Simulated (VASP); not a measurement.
# Structure of CdO

Monteponite (CdO), cubic, space group Fm3̄m (No. 225), a = 4.783 Å. This is the relaxed structure, by PBE in VASP.

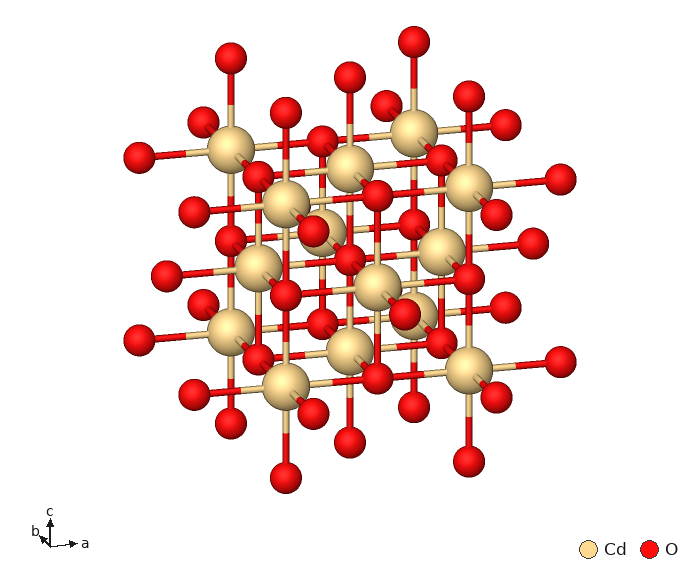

Atoms beyond the cell are drawn where they complete the neighbours of those inside.

Each Cd has six O neighbours, 2.39 Å away, at the corners of a regular octahedron. The CdO₆ octahedra share edges and corners with one another. Each O is bound to six Cd. Taken together, the bonds run through the whole crystal in three dimensions.

With 4 formula units in a cell of 109.4 Å³ the density is 7.80 g/cm³.

The run (VASP, cell relaxation, PBE, CdO, 2 atoms, k-mesh 12×12×12, cutoff 520 eV) took 10 s on 4 MPI ranks of Intel Xeon 6975P-C (Granite Rapids), shared host.
